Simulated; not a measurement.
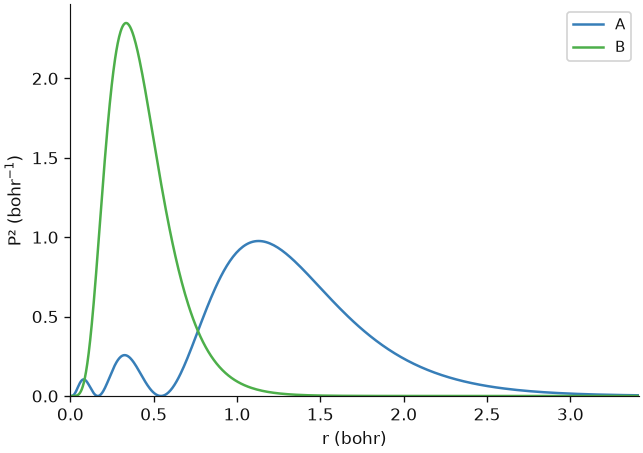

Nb⁺ (Z = 41, 40 electrons) in the configuration [Kr] 4d4 (high spin). Method: scalar-relativistic Kohn-Sham, revPBE, spin-polarised, spherical densities, finite nucleus; computed with the in-house radial solver.

The plot shows the radial probability densities P² of 4p up and 3d up.

Question: Which curve belongs to which orbital?

Answer: A is 4p up; B is 3d up. 3d up: outer maximum at 0.335 bohr, ⟨r⟩ = 0.433 bohr, 0 nodes, eigenvalue −202.2 eV; 4p up: outer maximum at 1.13 bohr, ⟨r⟩ = 1.31 bohr, 2 nodes, eigenvalue −41.6 eV.

Time and hardware: the run behind this took 0.25 s (wall time) on one thread (processor not recorded).
